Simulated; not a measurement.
# Single-point calculation of Ba2CaTeO6

- system: Ba2CaTeO6 (Fm-3m, 10 atoms in the cell)
- method: DFT, PBE, plane waves, PAW, no spin polarisation

The structure derives from a Materials Project entry.

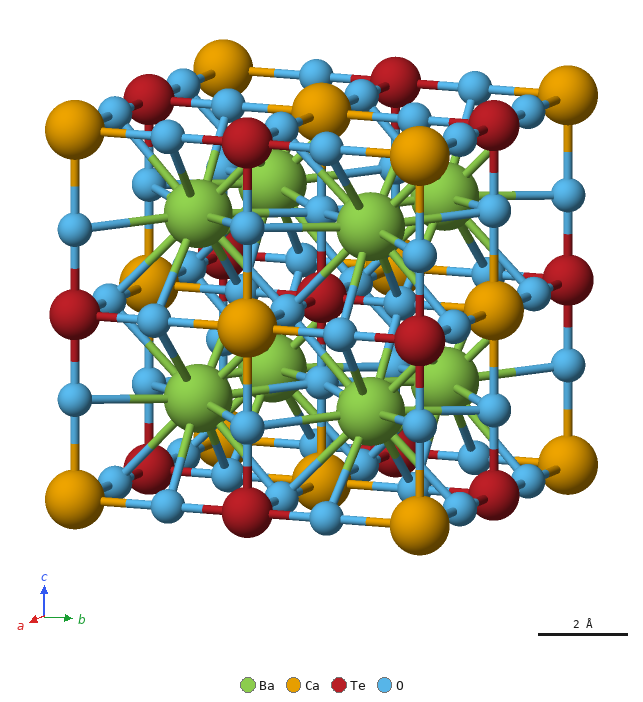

*The structure as given in the input (ball-and-stick view of the cell 4 times as large as that of the calculation, set on its symmetry axes, seen slightly off an axis).*

The input:
```yaml
crystal:
  lattice:
    - [0.0, 4.2490900785, 4.2490900785]
    - [4.2490900785, 0.0, 4.2490900785]
    - [4.2490900785, 4.2490900785, 0.0]
  atoms:
    - { symbol: Ba, position: [0.75, 0.75, 0.75] }
    - { symbol: Ba, position: [0.25, 0.25, 0.25] }
    - { symbol: Ca, position: [0.0, 0.0, 0.0] }
    - { symbol: Te, position: [0.5, 0.5, 0.5] }
    - { symbol: O, position: [0.7300435428, 0.2699564572, 0.7300435428] }
    - { symbol: O, position: [0.7300435428, 0.2699564572, 0.2699564572] }
    - { symbol: O, position: [0.7300435428, 0.7300435428, 0.2699564572] }
    - { symbol: O, position: [0.2699564572, 0.2699564572, 0.7300435428] }
    - { symbol: O, position: [0.2699564572, 0.7300435428, 0.7300435428] }
    - { symbol: O, position: [0.2699564572, 0.7300435428, 0.2699564572] }
basis:
  ecutwfc: 420
kpoints:
  mp_grid: { grid: [2, 2, 2] }
  band_path:
    path:
      - [[0.0, 0.0, 0.0], [0.5, 0.0, 0.5], [0.625, 0.25, 0.625]]
      - [[0.375, 0.375, 0.75], [0.0, 0.0, 0.0], [0.5, 0.5, 0.5], [0.5, 0.25, 0.75], [0.5, 0.0, 0.5]]
    npoints: 14
hamiltonian:
  xc: pbe
scf:
  occupations: { method: fixed }
  n_extra_bands: 25
output:
  forces: true
  stress: true
  eigenvalues: true
  populations: true
  dos: { projected: true, de: 0.02, nscf_kmesh: { grid: [3, 3, 3] } }
  bader: true
  write_density: true
  write_potential: true
  elf: true
  volumetric_format: npy
```

Machine: 1 thread of Arm Neoverse V1, 24 GiB of memory available, shared host.

Launch command:
```bash
dft run input.yaml --threads 1 --pin off --max-ram 2560MiB --backend cpu --events-out ev --progress --plain --runs-dir out
```

What the program printed:
```
scf.n_extra_bands = 25 over 41 filled bands (N_el = 82.0): the run solves 66 bands
Engine: dft, aarch64-unknown-linux-gnu
Pseudopotentials: kind: paw
Pseudopotential: Ba, paw, valence charge 10, recommended cutoff 420 eV (normal), Ba.paw
Pseudopotential: Ca, paw, valence charge 10, recommended cutoff 420 eV (normal), Ca.paw
Pseudopotential: Te, paw, valence charge 16, recommended cutoff 420 eV (normal), Te.paw
Pseudopotential: O, paw, valence charge 6, recommended cutoff 420 eV (normal), O.paw
Functional definition: PBE
  parameter kappa = 0.804
  parameter beta = 0.06672455060314922
  exchange = pbe_x(kappa = kappa, mu = beta*pi^2/3)
  correlation = pbe_c(beta = beta)
Crystal: 10 atoms, lattice volume = 153.433 Å³
Basis set: ecut = 420 eV, 2975 PW (Γ), exchange–correlation on 90×90×90 points (8 copies of the dense FFT grid, shifted against one another)
Bands: 66, of which v1, the nominal top of the filled ones, is band 41 counted from 1 (40 counted from 0)
Symmetry: 48 space group operations
Space group: Fm-3m (ITA 225), of the structure as read, at distance tolerance 5.4e-5 Å
k-points: 3 of 8
Non-local potential: Ba, projectors of the file, l = 0: 3, l = 1: 2, l = 2: 2, l = 3: 2
Non-local potential: Ca, projectors of the file, l = 0: 3, l = 1: 2, l = 2: 2
Non-local potential: Te, projectors of the file, l = 0: 2, l = 1: 2, l = 2: 2, l = 3: 2
Non-local potential: O, projectors of the file, l = 0: 2, l = 1: 2, l = 2: 1
PAW form: soft (Blöchl's): semilocal exchange-correlation on the pseudo side does not see the compensation charge
PAW one-centre angular grid: Ba, 194 points (default); XC on 64 Gauss nodes
PAW one-centre angular grid: Ca, 110 points (default); XC on 64 Gauss nodes
PAW one-centre angular grid: Te, 590 points (default); XC on 64 Gauss nodes
PAW one-centre angular grid: O, 110 points (default); XC on 64 Gauss nodes
Initial density: superposition of atomic densities (neutral atoms: chi_scale 0, normalization atom), corrected by the library's trained network
Initial wavefunctions: pseudopotential atomic-orbital guess
Functional: x = pbe(κ = 0.804, μ = 0.2195149727645171), c = pbe(β = 0.06672455060314922)
SCF iter   1: F=—  HF=-24109.126279 eV  |F-HF|=—  |Δ(HF+E_count)|=         —  Δρ=1.04e-3  dr2=9.82e-4  ethr=1.77e-3  ⟨swp⟩=5.0  Hψ=753  notcnv=0  defer=64
preconditioner: auto → Resta (q_TF=auto, 2.458 Å⁻¹)  ε∞=3.2  [insulator: Δε(μ)=3.076 eV  Ē_g=16.292 eV  n_scr=50 (ndim 8)  ℏωp=24.4 eV  f_vac=0.001  ε∞_Penn≈3.2]
SCF iter   2: F=—  HF=-24109.127660 eV  |F-HF|=—  |Δ(HF+E_count)|=   1.38e-3  Δρ=5.25e-4  dr2=1.25e-4  ethr=1.20e-6  ⟨swp⟩=2.7  Hψ=396  notcnv=0  defer=68
SCF iter   3: F=—  HF=-24109.127997 eV  |F-HF|=—  |Δ(HF+E_count)|=   3.37e-4  Δρ=2.64e-4  dr2=3.20e-5  ethr=1.53e-7  ⟨swp⟩=2.0  Hψ=207  notcnv=0  defer=66
SCF iter   4: F=—  HF=-24109.128223 eV  |F-HF|=—  |Δ(HF+E_count)|=   2.26e-4  Δρ=7.26e-5  dr2=3.14e-6  ethr=3.90e-8  ⟨swp⟩=2.3  Hψ=224  notcnv=0  defer=62
SCF iter   5: F=—  HF=-24109.128236 eV  |F-HF|=—  |Δ(HF+E_count)|=   1.24e-5  Δρ=1.34e-5  dr2=2.47e-7  ethr=3.83e-9  ⟨swp⟩=2.0  Hψ=239  notcnv=0  defer=65
SCF iter   6: F=-24109.128236 eV  HF=-24109.128236 eV  |F-HF|=2.09e-9  |Δ(HF+E_count)|=   1.75e-7  Δρ=1.69e-6  dr2=7.18e-9  ethr=1.22e-10  ⟨swp⟩=26.0  Hψ=2311  notcnv=0
SCF 1 converged in 6 iterations: F = -24109.128236 eV  dr2 = 7.18e-9
  greatest PAW one-centre occupation: 0.999 electrons in one spin orbital (limit 2), on the Te atom at site 3 (counted from 0), in its partial waves of l = 2
NSCF: frozen V_eff on 86 k-points
NSCF: frozen V_eff on 4 k-points
SCF converged after 6 iterations
Free energy (F): -24109.128236 eV
Harris-Foulkes:  -24109.128236 eV  (|F-HF|=2.09e-9)
Internal energy: -24109.128236 eV  (E = F + TS)
E sigma→0 (E₀):  -24109.128236 eV
Fermi energy:    8.797940 eV
--- Per-component energies (eV) ---
  E_band       = -352.289246
  E_kinetic    = 1857.872494
  E_local      = -4765.059247  (includes V_loc(G=0)·N_el)
  E_nonlocal   = 156.216432
  E_hartree    = 2128.508469
  E_xc         = -1046.772181
  E_vxc        = -1120.455397  (∫ρ·V_xc dr)
  E_paw        = -16925.870708  (= ΣΔE_a)
  E_vpaw       = -737.891494  (= ΣTr[D̂ρ^β])
  E_aug_tail   = 0.014455  (compensation charges beyond the density's cutoff)
  E_ewald      = -5514.037950
  E_smearing   = -0.000000  (= −TS)
  E_closure    = -0.000000  (closes the sum)
  Σ components = -24109.128236   (vs F -24109.128236, Δ=0.00e0)
--- Forces (eV/Å), atoms counted from 1 ---
  atom   1  Ba     0.00000000     0.00000000    -0.00000000
  atom   2  Ba    -0.00000000    -0.00000000    -0.00000000
  atom   3  Ca     0.00000000    -0.00000000     0.00000000
  atom   4  Te     0.00000000     0.00000000    -0.00000000
  atom   5  O     -0.00000000    -0.00086776    -0.00000000
  atom   6  O      0.00086776    -0.00000000     0.00000000
  atom   7  O     -0.00000000    -0.00000000    -0.00086776
  atom   8  O     -0.00000000     0.00000000     0.00086776
  atom   9  O     -0.00086776     0.00000000    -0.00000000
  atom  10  O      0.00000000     0.00086776    -0.00000000
  max |Σ_I F_I| component: 1.63e-18 eV/Å
--- Stress (GPa, compression-positive) ---
        0.002558      -0.000000      -0.000000
        0.000000       0.002558       0.000000
       -0.000000       0.000000       0.002558
  P = ⅓ Tr σ = 0.0026 GPa (0.026 kbar)
--- Band table (eV) ---
  k-point 0: bands = ["-28.9099", "-28.5791", "-28.5791", "-28.4981", "-28.4981", "-28.4981", "-16.5948", "-16.4821", "-10.2766", "-10.2766", "-10.2766", "-9.8654", "-7.6268", "-7.6268", "-7.6268", "-6.9953", "-6.9953", "-2.0926", "-2.0926", "-2.0926", "-1.7191", "-1.7191", "-1.7191", "-0.2070", "4.3839", "4.3839", "4.3839", "6.7459", "6.7459", "6.7459", "6.9027", "6.9027", "7.7677", "7.7677", "7.7677", "8.1169", "8.1169", "8.1169", "8.7979", "8.7979", "8.7979", "11.8696", "13.5277", "13.5277", "14.3654", "14.3654", "14.3654", "14.6804", "14.6804", "14.6804", "15.4302", "17.6559", "17.6559", "17.6559", "17.7480", "17.7480", "18.5387", "18.5387", "18.6569", "18.6569", "18.6569", "18.6870", "18.6870", "18.6870", "18.7710", "18.8590"]
  k-point 1: bands = ["-28.9098", "-28.5791", "-28.5791", "-28.4981", "-28.4980", "-28.4980", "-16.5336", "-16.5313", "-10.5654", "-10.2441", "-10.2441", "-9.3985", "-8.0463", "-7.9201", "-7.9201", "-6.7413", "-6.7413", "-1.8216", "-1.8216", "-1.7955", "-1.7955", "-1.6516", "-1.6028", "0.3481", "3.6776", "4.1384", "4.1384", "6.1802", "6.6743", "6.6743", "6.8902", "7.2155", "7.2155", "7.2638", "7.2638", "7.8739", "7.8739", "8.0107", "8.4479", "8.4479", "8.5086", "13.1281", "14.6005", "14.8578", "14.8578", "15.0794", "15.0794", "15.7762", "15.7762", "15.8811", "15.9199", "16.5775", "16.5775", "16.8632", "16.8632", "17.6977", "17.7818", "17.7818", "17.8931", "18.5774", "18.7076", "19.0461", "19.0461", "19.1208", "19.1208", "19.1250"]
  k-point 2: bands = ["-28.9099", "-28.5791", "-28.5790", "-28.4981", "-28.4980", "-28.4980", "-16.5491", "-16.5109", "-10.2900", "-10.2900", "-10.2719", "-9.9498", "-7.6829", "-7.6829", "-7.5996", "-7.1658", "-6.9774", "-1.8060", "-1.8060", "-1.7223", "-1.6341", "-1.6341", "-1.5454", "0.1371", "4.2682", "4.2682", "4.4553", "5.6850", "6.4540", "6.6829", "6.6829", "6.9001", "7.1061", "7.2106", "7.6166", "7.6166", "7.8355", "7.8355", "7.8897", "7.8897", "8.7541", "12.4017", "15.0426", "15.3402", "15.3425", "15.3501", "15.7831", "15.7831", "16.0734", "16.1494", "16.9303", "16.9303", "17.2344", "17.2344", "17.5900", "17.8769", "17.9829", "17.9829", "18.1815", "18.4313", "18.4313", "18.4599", "18.9038", "18.9185", "19.0320", "19.1581"]
--- Löwdin populations: 10 sites ---
  site symbol       q [e]
     0     Ba      8.2493
     1     Ba      8.2493
     2     Ca      8.3170
     3     Te     13.4048
     4      O      7.1059
     5      O      7.1059
     6      O      7.1059
     7      O      7.1059
     8      O      7.1059
     9      O      7.1059
  spilling = 0.013952 (of n_electrons = 82.000000)
--- Bader charges: 10 sites ---
  site symbol  charge [e]  shift [e]
     0     Ba      1.5687     0.0000
     1     Ba      1.5687     0.0000
     2     Ca      1.5558     0.0009
     3     Te      3.1970     0.0203
     4      O     -1.3150     0.0032
     5      O     -1.3150     0.0032
     6      O     -1.3150     0.0032
     7      O     -1.3150     0.0032
     8      O     -1.3150     0.0032
     9      O     -1.3150     0.0032
  estimated error of the sums over rays = 7.7e-4 e
```

File bader_charges.tsv:
```
# site	symbol	x_ang	y_ang	z_ang	partial_charge_e	electrons	volume_ang3	relative_density_drop	shared_charge_e	partial_wave_shift_e
# quadrature_error_electrons = 7.7e-4
0	Ba	6.3736	6.3736	6.3736	1.56867	54.43133	23.66	-	1.56867	0.00000
1	Ba	2.1245	2.1245	2.1245	1.56867	54.43133	23.66	-	1.56867	0.00000
2	Ca	0.0000	0.0000	0.0000	1.55582	18.44418	11.14	-	1.55582	0.00092
3	Te	4.2491	4.2491	4.2491	3.19701	48.80299	8.94	-	3.19701	0.02025
4	O	4.2491	6.2040	4.2491	-1.31503	9.31503	14.34	-	-1.31503	0.00322
5	O	2.2941	4.2491	4.2491	-1.31503	9.31503	14.34	-	-1.31503	0.00322
6	O	4.2491	4.2491	6.2040	-1.31503	9.31503	14.34	-	-1.31503	0.00322
7	O	4.2491	4.2491	2.2941	-1.31503	9.31503	14.34	-	-1.31503	0.00322
8	O	6.2040	4.2491	4.2491	-1.31503	9.31503	14.34	-	-1.31503	0.00322
9	O	4.2491	2.2941	4.2491	-1.31503	9.31503	14.34	-	-1.31503	0.00322
```

Summary:

| quantity | value |
| --- | --- |
| outcome | converged |
| space group (tolerance 0.01 Å) | Fm-3m (225) |
| electrons treated | 82 |
| free energy | −24109.1282 eV |
| Fermi energy | 8.798 eV |
| gap on the k-point mesh | 3.07 eV |
| gap on the band path | 3.07 eV |
| pressure | 0.00 GPa |
| largest force (length of the vector) | 0.001 eV/Å |
| wall time | 92 s |
| peak memory | 0.67 GiB |

Notes:

These settings are looser than, or depart from, a standard set-up, so the numbers are not reference values for this system.
